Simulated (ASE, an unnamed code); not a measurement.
# Relaxing Rb3HSe2O8 (C2) (112 atoms)

How does Rb3HSe2O8 (C2) (112 atoms) relax, and what do bonds, charges and levels look like afterwards?

Main program and level: unnamed code; Kohn-Sham DFT, PBE+D3(BJ), PAW (set soft_2, large core), plane waves.

## (1) The starting structure

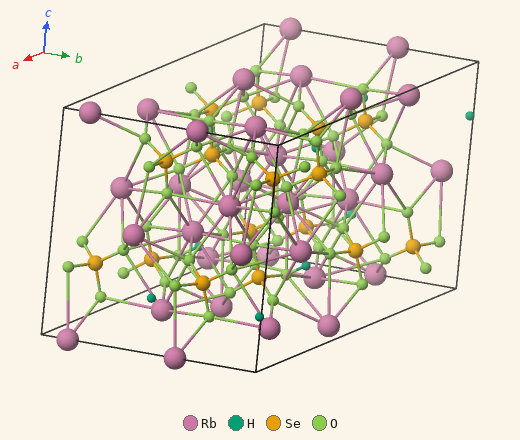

Start, viewed slightly off an axis; rubidium pink, hydrogen teal, selenium orange, oxygen green. Bonds to atoms that aren't drawn are left out. Some periodic images of atoms are drawn too.

The cell holds 112 atoms: 24 Rb, 8 H, 16 Se and 64 O. Cell: a = 15.296 Å, b = 12.078 Å, c = 10.387 Å, α = 90.0°, β = 102.8°, γ = 90.0°. It derives from Rb3HSe2O8 (C2), repeated 1×2×1. Rb3HSe2O8, space group C2, structure from the Crystallography Open Database, 1 x 2 x 1 conventional cells; every coordinate displaced by a Gaussian of 0.02 Å.

What the set-up can't give: Sampling is at Γ alone, for a cell whose shortest periodic width is 10 Å.

## (2) Single point at the start

The forces at the start show how far the geometry lies from a minimum of this functional.

input.yaml

```yaml
crystal:
  lattice:
    - [15.2956, 0.0, 0.0]
    - [0.0, 12.0784, 0.0]
    - [-2.30562, 0.0, 10.12808]
  atoms:
    - { symbol: Rb, position: [0.00036, 0.12347, 0.99844] }
    - { symbol: Rb, position: [0.49949, 0.37178, 0.00114] }
    - { symbol: Rb, position: [0.99804, 0.37639, 0.49946] }
    - { symbol: Rb, position: [0.50027, 0.12712, 0.49579] }
    - { symbol: Rb, position: [0.69552, 0.37965, 0.40338] }
    - { symbol: Rb, position: [0.30676, 0.38359, 0.59675] }
    - { symbol: Rb, position: [0.19432, 0.13355, 0.40144] }
    - { symbol: Rb, position: [0.80548, 0.13053, 0.59538] }
    - { symbol: Rb, position: [0.8028, 0.36857, 0.09652] }
    - { symbol: Rb, position: [0.19532, 0.36539, 0.90233] }
    - { symbol: Rb, position: [0.30517, 0.11699, 0.09914] }
    - { symbol: Rb, position: [0.6937, 0.11763, 0.89825] }
    - { symbol: H, position: [0.50195, 0.23743, 0.75964] }
    - { symbol: H, position: [0.49415, 0.23671, 0.24114] }
    - { symbol: H, position: [0.00562, 0.49318, 0.75844] }
    - { symbol: H, position: [0.9975, 0.48566, 0.24065] }
    - { symbol: Se, position: [0.61858, 0.13571, 0.21414] }
    - { symbol: Se, position: [0.383, 0.13668, 0.7828] }
    - { symbol: Se, position: [0.1141, 0.38461, 0.21124] }
    - { symbol: Se, position: [0.88263, 0.38751, 0.78607] }
    - { symbol: Se, position: [0.88283, 0.11191, 0.29044] }
    - { symbol: Se, position: [0.11752, 0.11682, 0.71349] }
    - { symbol: Se, position: [0.3816, 0.36508, 0.28777] }
    - { symbol: Se, position: [0.616, 0.36445, 0.71139] }
    - { symbol: O, position: [0.65746, 0.24313, 0.14601] }
    - { symbol: O, position: [0.34275, 0.23918, 0.84516] }
    - { symbol: O, position: [0.15777, 0.49057, 0.15313] }
    - { symbol: O, position: [0.84459, 0.4896, 0.85323] }
    - { symbol: O, position: [0.84305, 0.00827, 0.35354] }
    - { symbol: O, position: [0.15766, 0.00883, 0.65109] }
    - { symbol: O, position: [0.34443, 0.25843, 0.35407] }
    - { symbol: O, position: [0.65818, 0.25559, 0.64621] }
    - { symbol: O, position: [0.50678, 0.15962, 0.19344] }
    - { symbol: O, position: [0.49465, 0.15813, 0.80762] }
    - { symbol: O, position: [0.00843, 0.41153, 0.19308] }
    - { symbol: O, position: [0.9942, 0.41365, 0.80574] }
    - { symbol: O, position: [0.99314, 0.08657, 0.31017] }
    - { symbol: O, position: [0.00528, 0.08594, 0.69241] }
    - { symbol: O, position: [0.49392, 0.34213, 0.3083] }
    - { symbol: O, position: [0.50652, 0.33683, 0.69362] }
    - { symbol: O, position: [0.6571, 0.12956, 0.37328] }
    - { symbol: O, position: [0.34495, 0.13047, 0.62833] }
    - { symbol: O, position: [0.15467, 0.38084, 0.3684] }
    - { symbol: O, position: [0.84517, 0.37684, 0.62829] }
    - { symbol: O, position: [0.84626, 0.11986, 0.1293] }
    - { symbol: O, position: [0.15532, 0.12033, 0.87057] }
    - { symbol: O, position: [0.34441, 0.36978, 0.12904] }
    - { symbol: O, position: [0.65591, 0.37267, 0.87582] }
    - { symbol: O, position: [0.62747, 0.02079, 0.1373] }
    - { symbol: O, position: [0.37019, 0.01963, 0.85804] }
    - { symbol: O, position: [0.12935, 0.27384, 0.1379] }
    - { symbol: O, position: [0.871, 0.27321, 0.86091] }
    - { symbol: O, position: [0.87369, 0.22671, 0.36344] }
    - { symbol: O, position: [0.12877, 0.23158, 0.63839] }
    - { symbol: O, position: [0.37244, 0.47929, 0.3631] }
    - { symbol: O, position: [0.62994, 0.4768, 0.64112] }
    - { symbol: Rb, position: [0.99919, 0.62251, 0.99915] }
    - { symbol: Rb, position: [0.5007, 0.87318, 0.99943] }
    - { symbol: Rb, position: [0.99919, 0.87989, 0.49809] }
    - { symbol: Rb, position: [0.49669, 0.62723, 0.49913] }
    - { symbol: Rb, position: [0.69376, 0.88145, 0.3998] }
    - { symbol: Rb, position: [0.30587, 0.87719, 0.59651] }
    - { symbol: Rb, position: [0.19444, 0.63372, 0.40321] }
    - { symbol: Rb, position: [0.80568, 0.63364, 0.59966] }
    - { symbol: Rb, position: [0.80341, 0.86948, 0.09891] }
    - { symbol: Rb, position: [0.19415, 0.86631, 0.90178] }
    - { symbol: Rb, position: [0.30713, 0.61637, 0.09698] }
    - { symbol: Rb, position: [0.69269, 0.61865, 0.90428] }
    - { symbol: H, position: [0.50265, 0.73649, 0.76161] }
    - { symbol: H, position: [0.49759, 0.73927, 0.24108] }
    - { symbol: H, position: [0.00447, 0.98853, 0.76067] }
    - { symbol: H, position: [0.99635, 0.98913, 0.24135] }
    - { symbol: Se, position: [0.61857, 0.63656, 0.21724] }
    - { symbol: Se, position: [0.38436, 0.63596, 0.78736] }
    - { symbol: Se, position: [0.1146, 0.88424, 0.20765] }
    - { symbol: Se, position: [0.88422, 0.88908, 0.79072] }
    - { symbol: Se, position: [0.8829, 0.61391, 0.28587] }
    - { symbol: Se, position: [0.11806, 0.6126, 0.71601] }
    [... 28 atom lines left out ...]
    - { symbol: O, position: [0.12746, 0.7728, 0.14076] }
    - { symbol: O, position: [0.87189, 0.77216, 0.86117] }
    - { symbol: O, position: [0.87052, 0.72882, 0.3589] }
    - { symbol: O, position: [0.12746, 0.72885, 0.63817] }
    - { symbol: O, position: [0.37305, 0.97473, 0.36079] }
    - { symbol: O, position: [0.6282, 0.98044, 0.63733] }
kpoints:
  mp_grid: { grid: [1, 1, 1] }
hamiltonian:
  xc: pbe
  dispersion: d3bj
  pseudopotentials: { kind: paw, core: large }
scf:
  occupations: { method: fixed }
output:
  forces: true
  stress: true
  populations: true
  dos:
    method: { smearing: { sigma: 0.08 } }
    de: 0.1
    projected: { site_lists: { H: [H], O: [O], Rb: [Rb], Se: [Se] } }
  eigenvalues: true
```

On the command line:

```console
$ dft run input.yaml --threads 4 --pin off --max-ram 8192MiB --backend cpu --events-out ev --progress --plain --runs-dir out
```

Numbers of over 12 decimals in the logs are rounded to 6 here.

Output:

```text
Engine: dft, aarch64-unknown-linux-gnu
Pseudopotentials: kind: paw
Pseudopotential: Rb, paw, valence charge 9, recommended cutoff 420 eV (normal), Rb.paw
Pseudopotential: H, paw, valence charge 1, recommended cutoff 420 eV (normal), H.paw
Pseudopotential: Se, paw, valence charge 6, recommended cutoff 420 eV (normal), Se.paw#standard-large-core
Pseudopotential: O, paw, valence charge 6, recommended cutoff 420 eV (normal), O.paw
Functional definition: PBE
  parameter kappa = 0.804
  parameter beta = 0.066725
  exchange = pbe_x(kappa = kappa, mu = beta*pi^2/3)
  correlation = pbe_c(beta = beta)
Crystal: 112 atoms, lattice volume = 1871.126 Å³
Basis set: ecut = 420 eV, 36623 PW (Γ), exchange–correlation on 216×162×144 points (8 copies of the dense FFT grid, shifted against one another)
Bands: 464, of which v1, the nominal top of the filled ones, is band 352 counted from 1 (351 counted from 0)
Symmetry: 1 space group operations
Space group: P1 (ITA 1), of the structure as read, at distance tolerance 1.2e-4 Å
k-points: 1
Non-local potential: Rb, projectors of the file, l = 0: 3, l = 1: 2, l = 2: 2
Non-local potential: H, projectors of the file, l = 0: 2, l = 1: 1
Non-local potential: Se, projectors of the file, l = 0: 2, l = 1: 2, l = 2: 2
Non-local potential: O, projectors of the file, l = 0: 2, l = 1: 2, l = 2: 1
PAW form: soft (Blöchl's): semilocal exchange-correlation on the pseudo side does not see the compensation charge
PAW one-centre angular grid: Rb, 110 points (default); XC on 64 Gauss nodes
PAW one-centre angular grid: H, 110 points (default); XC on 64 Gauss nodes
PAW one-centre angular grid: Se, 110 points (default); XC on 64 Gauss nodes
PAW one-centre angular grid: O, 110 points (default); XC on 64 Gauss nodes
Initial density: superposition of atomic densities (chi_scale 0.1, normalization cell, long waves kept (reshape's long-wave potential 0.12 eV rms))
Initial wavefunctions: pseudopotential atomic-orbital guess
Functional: x = pbe(κ = 0.804, μ = 0.219515), c = pbe(β = 0.066725)
SCF iter   1: F=—  HF=-156198.215860 eV  |F-HF|=—  |Δ(HF+E_count)|=         —  Δρ=8.09e-2  dr2=2.55e2  ethr=3.10e-3  ⟨swp⟩=6.0  Hψ=1783  notcnv=0  defer=110
preconditioner: auto → Resta (q_TF=auto, 2.318 Å⁻¹)  ε∞=3.1  [insulator: Δε(μ)=3.741 eV  Ē_g=15.008 eV  n_scr=400 (ndim 8)  ℏωp=22.0 eV  f_vac=0.005  ε∞_Penn≈3.1]
SCF iter   2: F=—  HF=-156121.916060 eV  |F-HF|=—  |Δ(HF+E_count)|=    7.63e1  Δρ=3.76e-2  dr2=4.14e1  ethr=3.10e-3  ⟨swp⟩=4.0  Hψ=1071  notcnv=0  defer=109
SCF iter   3: F=—  HF=-156107.064147 eV  |F-HF|=—  |Δ(HF+E_count)|=    1.49e1  Δρ=1.75e-2  dr2=6.17e0  ethr=3.10e-3  ⟨swp⟩=4.0  Hψ=816  notcnv=0  defer=109
SCF iter   4: F=—  HF=-156105.578781 eV  |F-HF|=—  |Δ(HF+E_count)|=    1.49e0  Δρ=7.00e-3  dr2=9.64e-1  ethr=8.77e-4  ⟨swp⟩=3.0  Hψ=772  notcnv=0  defer=110
SCF iter   5: F=—  HF=-156105.613744 eV  |F-HF|=—  |Δ(HF+E_count)|=   3.50e-2  Δρ=5.70e-3  dr2=5.36e-1  ethr=1.37e-4  ⟨swp⟩=3.0  Hψ=992  notcnv=0  defer=110
SCF iter   6: F=—  HF=-156105.515592 eV  |F-HF|=—  |Δ(HF+E_count)|=   9.82e-2  Δρ=1.17e-3  dr2=2.31e-2  ethr=7.61e-5  ⟨swp⟩=4.0  Hψ=676  notcnv=0  defer=110
SCF iter   7: F=—  HF=-156105.524537 eV  |F-HF|=—  |Δ(HF+E_count)|=   8.94e-3  Δρ=6.65e-4  dr2=7.16e-3  ethr=3.28e-6  ⟨swp⟩=3.0  Hψ=866  notcnv=0  defer=110
SCF iter   8: F=—  HF=-156105.524584 eV  |F-HF|=—  |Δ(HF+E_count)|=   4.69e-5  Δρ=2.45e-4  dr2=9.91e-4  ethr=1.02e-6  ⟨swp⟩=2.0  Hψ=688  notcnv=0  defer=110
SCF iter   9: F=—  HF=-156105.524872 eV  |F-HF|=—  |Δ(HF+E_count)|=   2.88e-4  Δρ=7.97e-5  dr2=1.39e-4  ethr=1.41e-7  ⟨swp⟩=3.0  Hψ=795  notcnv=0  defer=110
SCF iter  10: F=—  HF=-156105.524951 eV  |F-HF|=—  |Δ(HF+E_count)|=   7.94e-5  Δρ=5.20e-5  dr2=4.68e-5  ethr=1.97e-8  ⟨swp⟩=2.0  Hψ=687  notcnv=0  defer=110
SCF iter  11: F=—  HF=-156105.526011 eV  |F-HF|=—  |Δ(HF+E_count)|=   1.06e-3  Δρ=1.23e-5  dr2=3.36e-6  ethr=6.65e-9  ⟨swp⟩=3.0  Hψ=959  notcnv=0  defer=110
SCF iter  12: F=—  HF=-156105.526015 eV  |F-HF|=—  |Δ(HF+E_count)|=   3.80e-6  Δρ=7.00e-6  dr2=8.96e-7  ethr=4.78e-10  ⟨swp⟩=2.0  Hψ=711  notcnv=0  defer=110
SCF iter  13: F=—  HF=-156105.526015 eV  |F-HF|=—  |Δ(HF+E_count)|=   3.81e-7  Δρ=4.47e-6  dr2=3.31e-7  ethr=1.27e-10  ⟨swp⟩=3.0  Hψ=861  notcnv=0  defer=110
SCF iter  14: F=-156105.526015 eV  HF=-156105.526015 eV  |F-HF|=6.98e-10  |Δ(HF+E_count)|=   1.51e-8  Δρ=1.13e-6  dr2=2.26e-8  ethr=1.42e-11  ⟨swp⟩=20.0  Hψ=4139  notcnv=0
SCF 1 converged in 14 iterations: F = -156105.526015 eV  dr2 = 2.26e-8
  greatest PAW one-centre occupation: 0.973 electrons in one spin orbital (limit 2), on the Rb atom at site 2 (counted from 0), in its partial waves of l = 0
SCF converged after 14 iterations
Free energy (F): -156105.526015 eV
Harris-Foulkes:  -156105.526015 eV  (|F-HF|=6.98e-10)
Internal energy: -156105.526015 eV  (E = F + TS)
E sigma→0 (E₀):  -156105.526015 eV
Fermi energy:    3.085390 eV
--- Per-component energies (eV) ---
  E_band       = -3621.558389
  E_kinetic    = 17669.136762
  E_local      = -43399.065654  (includes V_loc(G=0)·N_el)
  E_nonlocal   = 8106.433038
  E_hartree    = 14052.727938
  E_xc         = -11028.082072
  E_vxc        = -10782.558362  (∫ρ·V_xc dr)
  E_paw        = -108235.370170  (= ΣΔE_a)
  E_vpaw       = -3321.107601  (= ΣTr[D̂ρ^β])
  E_aug_tail   = 0.146945  (compensation charges beyond the density's cutoff)
  E_ewald      = -33255.018350
  E_disp       = -16.434453  (pairwise vdW)
  E_smearing   = -0.000000  (= −TS)
  E_closure    = -0.000000  (closes the sum)
  Σ components = -156105.526015   (vs F -156105.526015, Δ=0.00e0)
--- Forces (eV/Å), atoms counted from 1 ---
  atom   1  Rb    -0.02372099     0.09457719     0.02070787
  atom   2  Rb     0.04823683     0.00968014     0.03131360
  atom   3  Rb     0.08568069     0.11296949     0.06436216
  atom   4  Rb    -0.05935491    -0.00533885     0.08684924
  atom   5  Rb    -0.07103800     0.02274234    -0.02583372
  atom   6  Rb    -0.00874708    -0.01748931    -0.05485435
  atom   7  Rb    -0.07466377    -0.14689036     0.02148374
  atom   8  Rb     0.09165582     0.01102732     0.12885135
  atom   9  Rb     0.03670863    -0.03967731     0.03061663
  atom  10  Rb    -0.02073832     0.03116771    -0.02799092
  atom  11  Rb     0.02349634    -0.10741589     0.00505142
  atom  12  Rb     0.04534415     0.01876091    -0.01294692
  atom  13  H      0.02421056     0.00918949    -0.10330591
  atom  14  H      0.66865917     0.29099174     0.25021188
[...]
atom 111  O     -0.51120154     1.35221380     0.65841063
  atom 112  O      0.58734393     0.70960405    -0.47254752
  max |Σ_I F_I| component: 6.47e-5 eV/Å
--- Stress (GPa, compression-positive) ---
        5.449029      -0.372125      -0.066285
       -0.372125       5.593242       0.225450
       -0.066285       0.225450       4.766377
  P = ⅓ Tr σ = 5.2695 GPa (52.695 kbar)
--- Band table (eV) ---
  k-point 0: bands = ["-20.9793", "-20.9428", "-20.9352", "-20.9034", [... 448 levels ...], "12.5290", "12.5834", "12.6210", "12.6382", "12.6446", "12.6754", "12.6996", "12.8050", "12.8190", "12.8277", "12.8600", "12.8941"]
--- Löwdin populations: 112 sites ---
  site symbol       q [e]
     0     Rb      8.1781
     1     Rb      8.1765
     2     Rb      8.1765
[...]
111      O      6.7824
  spilling = 0.011277 (of n_electrons = 704.000000)
```

The job ended after 40 s (4 threads of Arm Neoverse V2, shared host; peak memory 2.6 GiB).

The program notes that potentials were chosen by core size.

The run gave:

```
free energy                                      : -156105.5260 eV
free energy per atom                             : -1393.7993 eV/atom
SCF cycles                                       : 14
pressure                                         : 5.27 GPa
r.m.s. force component                           : 1.147 eV/Å
longest force                                    : 6.763 eV/Å
Fermi energy                                     : 3.085 eV
gap (highest filled to lowest empty level) : 4.018 eV
spilling of the projection                       : 0.01128
```

The r.m.s. force component of 1.1 eV/Å and the pressure of 5.3 GPa set the starting point.

Neighbours are counted within 3.73 Å (O-Rb), 2.12 Å (O-Se), 1.21 Å (O-H).

Length of the force by element and coordination:

```
element  coordination  atoms  mean length of the force (eV/Å)  spread   least   most
      H           all      8                            0.819   0.460   0.106   1.70
      O           all     64                             1.66    1.19  0.0902   4.97
      O             4      8                             1.01    1.19   0.165   4.03
      O             5     56                             1.76    1.16  0.0902   4.97
     Rb           all     24                            0.113  0.0456  0.0287  0.180
     Se           all     16                             2.93    1.37    1.35   6.76
```

(Part 1 of 3 ends here.)

[Logs are printed without paths, hosts, clocks, repeated set-up lines and the standing remarks that a program may print on its own settings, such as how far it seeks lower states.]

[Hosts, paths, dates, database ids (printed as entryN), source tags and the programs' standing remarks are cut or masked in the printed files.]
